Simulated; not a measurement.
Single-point calculation of TiO$_{2}$

TiO$_{2}$ (I4₁/amd, 6 atoms in the cell), computed with DFT PBEsol, scalar-relativistic, plane waves, PAW, no spin polarisation.

The structure derives from a Materials Project entry. Figures and captions count atoms from 1; the log counts them from 0 in places.

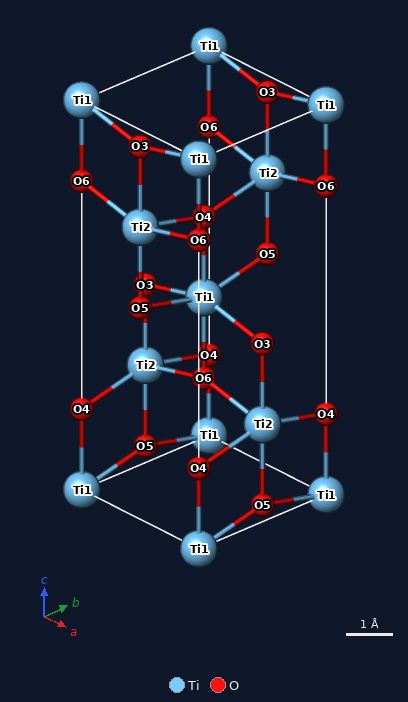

**Figure 1.** The input geometry (ball-and-stick view of the cell 2 times as large as that of the calculation, set on its symmetry axes, seen at an oblique angle; atoms are numbered from 1 in the order of the input). An atom can appear more than once, as a periodic image. Near neighbours in the periodic cell (some may lie outside the picture): Ti has 6 O at 1.94 to 1.99 Å; O has 3 Ti at 1.94 to 1.99 Å.

Results in brief:

- outcome: converged
- space group (tolerance 0.01 Å): I4₁/amd (141)
- electrons treated: 48
- free energy: −7199.7257 eV
- Fermi energy: 8.109 eV
- gap on the k-point mesh: 2.15 eV
- pressure: −2.72 GPa
- largest force (length of the vector): 0.060 eV/Å
- hardware: 8 threads of Arm Neoverse V1, 24 GiB of memory available, shared host
- wall time: 0.99 s (CPU time 5.1 s)
- peak memory: 0.44 GiB

The input:
```yaml
crystal:
  lattice:
    - [-1.89126984, 1.89126984, 4.8075107874]
    - [1.89126984, -1.89126984, 4.8075107874]
    - [1.89126984, 1.89126984, -4.8075107874]
  atoms:
    - { symbol: Ti, position: [0.0, 0.0, 0.0] }
    - { symbol: Ti, position: [0.75, 0.25, 0.5] }
    - { symbol: O, position: [0.95715212, 0.45715212, 0.5] }
    - { symbol: O, position: [0.20715212, 0.20715212, 0.0] }
    - { symbol: O, position: [0.54284788, 0.04284788, 0.5] }
    - { symbol: O, position: [0.79284788, 0.79284788, 0.0] }
basis:
  ecutwfc: 420
kpoints:
  mp_grid: { grid: [6, 6, 6] }
hamiltonian:
  xc: pbesol
scf:
  occupations: { method: gaussian, width: 0.1 }
output:
  forces: true
  stress: true
  eigenvalues: true
```

Launched with:
```bash
dft run input.yaml --threads 8 --pin off --max-ram 16384MiB --backend cpu --events-out ev --progress --plain --runs-dir out
```

Log:
```
basis.fft_grid_basis auto: the FFT boxes are laid along the combinations [[1, 0, 1], [0, 1, 1], [0, 0, 1]] of the cell's own vectors, 3.783, 3.783 and 5.501 Å long. The dense box has 27×27×40 points. Along the cell's own vectors, as sized, it would have 40×40×40, 2.19 times as many. Of the 16 symmetry operations that the crystal satisfies within crystal.symmetry.tolerance (time reversal apart; of a slab, those that keep its plane) the dense box along the cell's own vectors carries 16, and the one as laid loses 14 of those. basis.fft_grid_basis: typed keeps the cell's own vectors: state it where this run's energies or levels are differenced outside the engine with another run's, or held beside a run that keeps those vectors.
Engine: dft, aarch64-unknown-linux-gnu
Pseudopotentials: kind: paw
Pseudopotential: Ti, paw, valence charge 12, recommended cutoff 420 eV (normal), Ti.paw
Pseudopotential: O, paw, valence charge 6, recommended cutoff 420 eV (normal), O.paw
Functional definition: PBEsol
  exchange = pbesol_x
  correlation = pbesol_c
Crystal: 6 atoms, lattice volume = 68.784 Å³
Basis set: ecut = 420 eV, 1333 PW (Γ), FFT grids on a1+a3, a2+a3, a3, exchange–correlation on 54×54×80 points (8 copies of the dense FFT grid, shifted against one another)
Bands: 30, of which v1, the nominal top of the filled ones, is band 24 counted from 1 (23 counted from 0)
Symmetry: 16 space group operations
Space group: I41/amd (ITA 141), of the structure as read, at distance tolerance 4.1e-5 Å
k-points: 30 of 216
Non-local potential: Ti, projectors of the file, l = 0: 3, l = 1: 2, l = 2: 3, l = 3: 1
Non-local potential: O, projectors of the file, l = 0: 2, l = 1: 2, l = 2: 1
PAW form: soft (Blöchl's): semilocal exchange-correlation on the pseudo side does not see the compensation charge
PAW frozen core: Ti, regenerated for the run's functional, and the local potential with it (the file was generated under x = pbe(κ = 0.804, μ = 0.2195149727645171), c = pbe(β = 0.06672455060314922))
PAW frozen core: O, regenerated for the run's functional, and the local potential with it (the file was generated under x = pbe(κ = 0.804, μ = 0.2195149727645171), c = pbe(β = 0.06672455060314922))
PAW one-centre angular grid: Ti, 590 points (default); XC on 64 Gauss nodes
PAW one-centre angular grid: O, 110 points (default); XC on 64 Gauss nodes
Initial density: superposition of atomic densities (neutral atoms: chi_scale 0, normalization atom), corrected by the library's trained network
Initial wavefunctions: pseudopotential atomic-orbital guess
Functional: x = pbesol(κ = 0.804, μ = 0.12345679012345678), c = pbesol(β = 0.046)
SCF iter   1: F=—  HF=-7199.757768 eV  |F-HF|=—  |Δ(HF+E_count)|=         —  Δρ=1.63e-2  dr2=1.42e-1  ethr=1.77e-3  ⟨swp⟩=4.6  Hψ=3633  notcnv=0
preconditioner: auto → none  [insulator: Δε(μ)=1.995 eV  Ē_g=9.507 eV  σ=0.100 eV  W_gap=1.00  n_scr=14 (ndim 8)  ℏωp=25.3 eV  f_vac=0.104  D(μ)=0.00/eV (n_scr^D=0)  ε∞_Penn≈8.1]
SCF iter   2: F=—  HF=-7199.765163 eV  |F-HF|=—  |Δ(HF+E_count)|=   7.40e-3  Δρ=1.74e-2  dr2=2.06e-1  ethr=2.95e-4  ⟨swp⟩=2.0  Hψ=1742  notcnv=0  defer=51
SCF iter   3: F=—  HF=-7199.725651 eV  |F-HF|=—  |Δ(HF+E_count)|=   3.95e-2  Δρ=2.13e-3  dr2=1.60e-3  ethr=2.95e-4  ⟨swp⟩=2.0  Hψ=1338  notcnv=0  defer=51
SCF iter   4: F=—  HF=-7199.725688 eV  |F-HF|=—  |Δ(HF+E_count)|=   3.71e-5  Δρ=6.79e-4  dr2=9.34e-5  ethr=3.33e-6  ⟨swp⟩=2.0  Hψ=1565  notcnv=0  defer=21
automatic band count: iteration 4 solves 29 bands in place of 30: the levels show a gap, and the empty bands left out lie too high to hold charge; the band table lists the bands solved (type scf.n_extra_bands for more)
SCF iter   5: F=—  HF=-7199.725708 eV  |F-HF|=—  |Δ(HF+E_count)|=   2.05e-5  Δρ=1.87e-4  dr2=2.52e-5  ethr=1.95e-7  ⟨swp⟩=2.6  Hψ=1508  notcnv=0  defer=21
SCF iter   6: F=—  HF=-7199.725702 eV  |F-HF|=—  |Δ(HF+E_count)|=   5.89e-6  Δρ=2.24e-5  dr2=1.83e-7  ethr=5.25e-8  ⟨swp⟩=2.3  Hψ=1323  notcnv=0  defer=21
SCF iter   7: F=-7199.725702 eV  HF=-7199.725702 eV  |F-HF|=7.31e-10  |Δ(HF+E_count)|=   6.05e-8  Δρ=2.04e-6  dr2=1.13e-9  ethr=2.08e-10  ⟨swp⟩=7.5  Hψ=3562  notcnv=0
SCF 1 converged in 7 iterations: F = -7199.725702 eV  dr2 = 1.13e-9
  greatest PAW one-centre occupation: 0.999 electrons in one spin orbital (limit 2), on the Ti atom at site 1 (counted from 0), in its partial waves of l = 0
SCF converged after 7 iterations
Free energy (F): -7199.725702 eV
Harris-Foulkes:  -7199.725702 eV  (|F-HF|=7.31e-10)
Internal energy: -7199.725702 eV  (E = F + TS)
E sigma→0 (E₀):  -7199.725702 eV
Fermi energy:    8.108700 eV
--- Per-component energies (eV) ---
  E_band       = -463.731342
  E_kinetic    = 1243.166767
  E_local      = -3582.414920  (includes V_loc(G=0)·N_el)
  E_nonlocal   = 200.197533
  E_hartree    = 1384.655688
  E_xc         = -486.490153
  E_vxc        = -619.197542  (∫ρ·V_xc dr)
  E_paw        = -2648.695516  (= ΣΔE_a)
  E_vpaw       = -474.804339  (= ΣTr[D̂ρ^β])
  E_aug_tail   = 0.010046  (compensation charges beyond the density's cutoff)
  E_ewald      = -3310.575067
  E_core_change = 0.419920  (= ΣΔE_core)
  E_smearing   = -0.000000  (= −TS)
  E_closure    = -0.000000  (closes the sum)
  Σ components = -7199.725702   (vs F -7199.725702, Δ=0.00e0)
--- Forces (eV/Å), atoms counted from 1 ---
  atom   1  Ti     0.00000000    -0.00000000     0.00000000
  atom   2  Ti    -0.00000000    -0.00000000    -0.00000000
  atom   3  O      0.00000000     0.00000000    -0.05984030
  atom   4  O      0.00000000     0.00000000    -0.05984030
  atom   5  O     -0.00000000     0.00000000     0.05984030
  atom   6  O      0.00000000    -0.00000000     0.05984030
  max |Σ_I F_I| component: 6.94e-18 eV/Å
--- Stress (GPa, compression-positive) ---
       -2.629749      -0.000000       0.000000
       -0.000000      -2.629749      -0.000000
        0.000000       0.000000      -2.889416
  P = ⅓ Tr σ = -2.7163 GPa (-27.163 kbar)
--- Band table (eV; the first three rows and the last of 30) ---
  k-point 0: bands = ["-49.0060", "-48.9473", "-25.5919", "-25.3569", "-25.3569", "-25.2876", "-25.2876", "-25.1999", "-10.4727", "-9.4272", "-9.3116", "-8.9479", "3.1201", "3.2346", "3.2346", "3.6159", "5.0130", "5.0130", "5.0740", "6.2979", "6.2979", "6.2998", "6.6299", "6.6299", "9.1787", "9.9028", "11.0991", "11.0991", "11.1169"]
  k-point 1: bands = ["-49.0010", "-48.9502", "-25.5889", "-25.4023", "-25.3730", "-25.3146", "-25.2872", "-25.1945", "-10.2122", "-9.2740", "-9.2014", "-8.8764", "2.7679", "2.9620", "3.0674", "3.6730", "4.5429", "5.0814", "5.2372", "5.5771", "5.7300", "5.8942", "6.4275", "6.8482", "9.9997", "10.1355", "10.3345", "10.7701", "10.7897"]
  k-point 2: bands = ["-48.9882", "-48.9589", "-25.5801", "-25.4869", "-25.4018", "-25.3699", "-25.2731", "-25.2054", "-9.6037", "-9.0170", "-8.9502", "-8.7492", "2.3408", "2.6323", "2.8853", "3.8644", "3.9905", "4.0092", "4.1320", "4.4308", "5.0639", "6.1549", "6.4780", "6.9824", "10.0889", "10.3774", "10.5427", "10.8620", "11.3961"]
  k-point 29: bands = ["-48.9768", "-48.9768", "-25.3993", "-25.3993", "-25.3799", "-25.3799", "-25.2643", "-25.2643", "-9.8911", "-9.8911", "-9.2131", "-9.2131", "3.3177", "3.3177", "3.3734", "3.3734", "5.0309", "5.0309", "5.7226", "5.7226", "5.8235", "5.8235", "6.9751", "6.9751", "9.5280", "9.5280", "10.8475", "10.8475", "11.3786"]
```

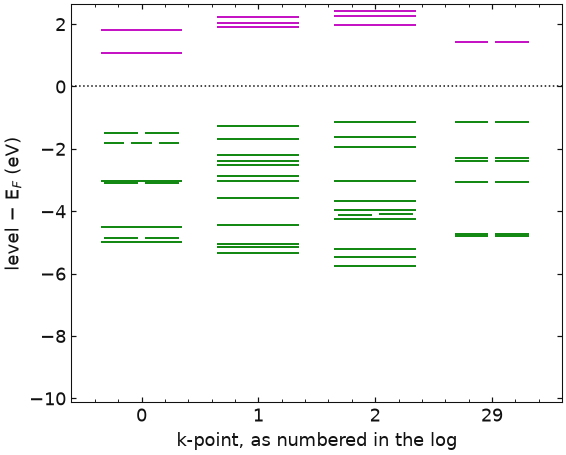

**Figure 2.** Kohn–Sham levels near the Fermi level (dotted) at the few k-points that the log prints; levels within 0.02 eV of each other stand side by side. Among these points the highest filled and lowest empty levels are 2.20 eV apart; the gap on the full mesh, 2.15 eV, has an edge at a point that isn't printed.
